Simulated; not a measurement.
GdCoSi₃

```
CELL_PARAMETERS angstrom
4.02835 -4.02835 0.00000
-4.02835 -4.02835 0.00000
0.00000 0.00000 -9.46677
ATOMIC_POSITIONS crystal
Co 0.00000 0.00000 0.33911
Co 0.50000 0.00000 0.83911
Co 0.50000 0.50000 0.33911
Co 0.00000 0.50000 0.83911
Gd 0.00000 0.00000 0.99640
Gd 0.50000 0.00000 0.49640
Gd 0.50000 0.50000 0.99640
Gd 0.00000 0.50000 0.49640
Si 0.00000 0.00000 0.57060
Si 0.50000 0.00000 0.07060
Si 0.50000 0.50000 0.57060
Si 0.00000 0.50000 0.07060
Si 0.25000 0.25000 0.23845
Si 0.75000 0.25000 0.73845
Si 0.75000 0.75000 0.23845
Si 0.25000 0.75000 0.73845
Si 0.75000 0.25000 0.23845
Si 0.25000 0.25000 0.73845
Si 0.25000 0.75000 0.23845
Si 0.75000 0.75000 0.73845
```

Space group I4mm; a structure from a database of computed crystals, not necessarily the ambient phase; spin-polarised.

The calculation used DFT PBEsol, scalar-relativistic, plane waves, PAW.

The density is the valence pseudo-density of a PAW calculation; it isn't the true density close to the nuclei.

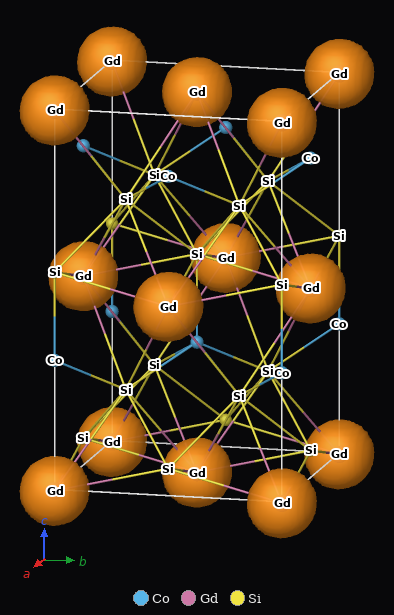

Figure 1. Isosurface of the spin density (up minus down) at +0.3 e/Å³ (orange), seen slightly off an axis. Sticks mark near contacts.

Question: Where is the spin, and how is it ordered?

Answer: The spin density sits on Gd: +6.9 μB (×4) in one cell of 20 atoms, with smaller moments on other sites: Co (up to −0.05 μB): parallel moments (a ferromagnetic arrangement) in this solution. The cell of the calculation (20 atoms) carries 26.9 μB of net spin moment.

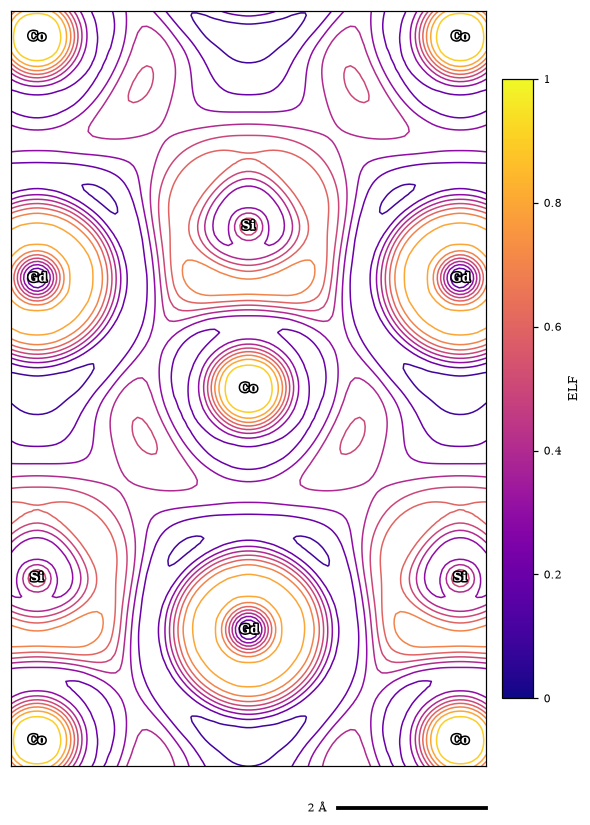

Figure 2. ELF on the (100) plane of the calculation cell.

Question: What does the map show?

Answer:
- The plane passes through Co, Gd and Si nuclei.
- Co–Si (2.19 Å): the ELF peaks at about 0.75 in the valence shell of Si, 0.8 Å from its nucleus, and is about 0.45 at the midpoint.
- Gd–Si (2.93 Å): the ELF peaks at about 0.65 in the valence shell of Si, 1.0 Å from its nucleus, and drops to about 0.15 between the two atoms.
- The features right at Co and Gd lie inside the PAW spheres, where the map follows smoothed inner orbitals and isn't to be read closely.

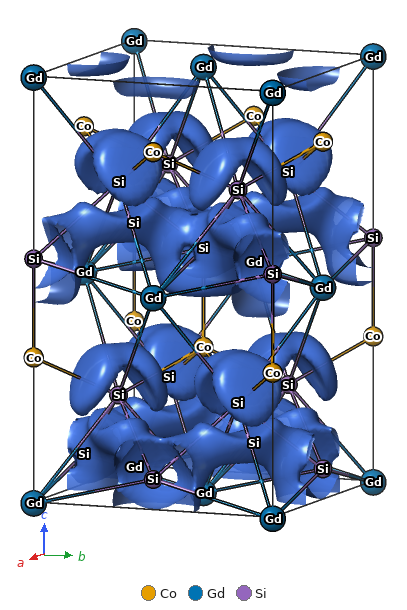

Figure 3. Isosurface of the ELF at 0.65 (blue), seen slightly off an axis. Core shells and regions of very low density are left out. Sticks mark near contacts.

Question: Identify the bonds, lone pairs and shells in this picture.

Answer: The ELF exceeds this value in eight regions wrapped around Si (the valence shell of each) and sheets that run through the cell in two directions, counted in one cell of 20 atoms. Any copies at cell faces, edges or corners count once.


 Si–Si (2.57 Å): the ELF peaks at about 0.75 between the atoms.

Question: Does the calculation make it a metal, or give it a gap?

Answer: It is gapless in this calculation (a metal or semimetal).

Time and hardware: the PBEsol single point behind this (20 atoms in its input) needed 8.7 s of wall time on 8 threads of AMD EPYC 7R43 (Zen 3), with a peak memory of 1.5 GiB. Command: `dft run input.yaml --threads 8 --pin off --max-ram 14336MiB --backend cpu --events-out ev --progress --plain --runs-dir out`. The host was shared with other jobs. The program was a development build.
